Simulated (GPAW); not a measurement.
# The K absorption edge of Be

Beryllium (Be), hexagonal, space group P6₃/mmc (No. 194), with a = 2.285 Å and c = 3.584 Å. The nearest neighbours of the Be atom in question are 12 Be at 2.23 to 2.29 Å. The Be K edge was computed with revPBE in GPAW, from dipole transitions into the empty bands. One of the 32 atoms of the repeated cell carries a core hole, and the excited electron sits in the lowest empty state. The lines are broadened by a Gaussian of 0.9 eV full width that widens to 3.5 eV at 25 eV.

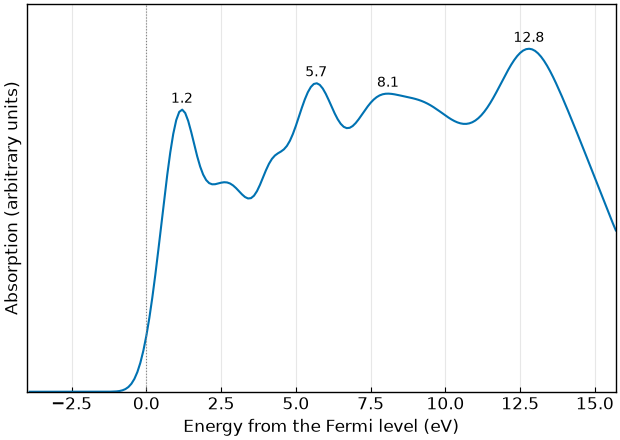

**At what energy does the absorption peak in the range shown?** 12.8 eV above the Fermi level.

**At what energy does the curve first reach half of its greatest height?** At about 0.5 eV.

With holes 7.0 Å apart the shape may not be converged with the size of the cell.

Measured cost of the runs behind these results (GPAW, revPBE, Be, cutoff 430 eV), all on 4 MPI ranks of Arm Neoverse V2, shared host:

| run | atoms | k-mesh | spectrum's k-mesh | empty bands | core hole | wall time |
| --- | --- | --- | --- | --- | --- | --- |
| SCF | 2 | 12×12×7 | – | – | – | 4 s |
| core-level spectrum | 32 | 5×5×5 | 6×6×6 | 157 | XCH | 15 min |
